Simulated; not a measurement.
# Phonons of Ca

Ca (space group Im3̄m, No. 229), a = 4.322 Å. Frequencies computed with PBEsol by linear response on a 4 × 4 × 4 mesh of wavevectors (a plane-wave cutoff of 420 eV and 12 × 12 × 12 k-points), at the computed lattice constants. The density of states is smoothed a little.

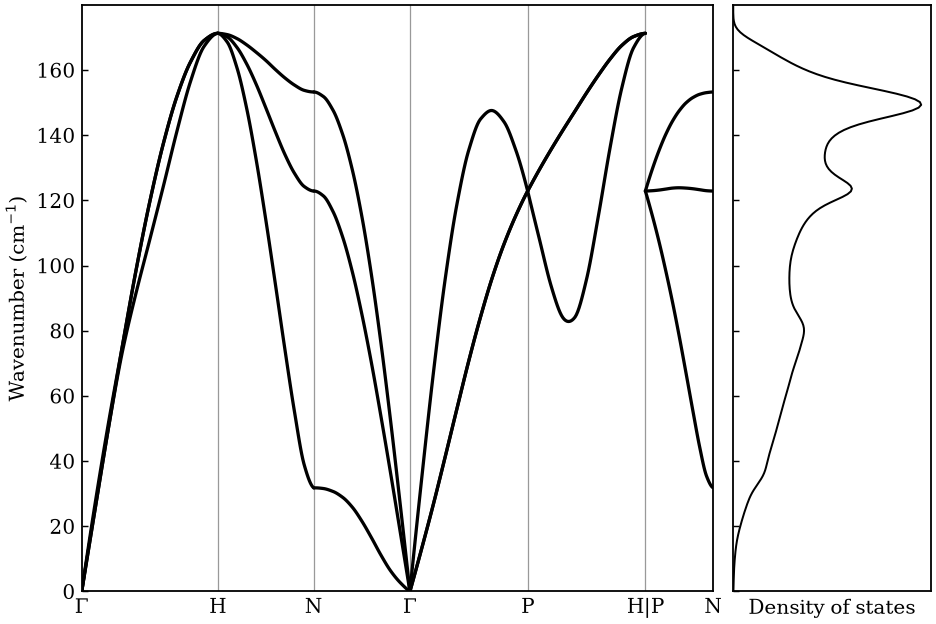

There is one atom in the primitive cell, so all three branches are acoustic. The highest frequency on these lines is 171 cm⁻¹, at H. Half of the modes lie below 120 cm⁻¹, and the density of states is highest near 149 cm⁻¹. Next to Γ, towards H, the slopes of the three acoustic branches are 3.3, 3.3 and 3.5 km/s; these are the speeds of sound in that direction. The zero-point energy comes to 20.7 meV per atom.

| point | frequencies (cm⁻¹) |
| --- | --- |
| Γ | 0.0 (3×) |
| H | 171 (3×) |
| N | 31.8, 123, 153 |
| P | 123 (3×) |

This is not the usual form of Ca, which has the space group Fm3̄m.

Run time: 52 s on 4 threads of Arm Neoverse V2, shared host (DFPT phonons, PBEsol, Ca, 1 atom, k-mesh 12×12×12, cutoff 420 eV, q-mesh 4×4×4).
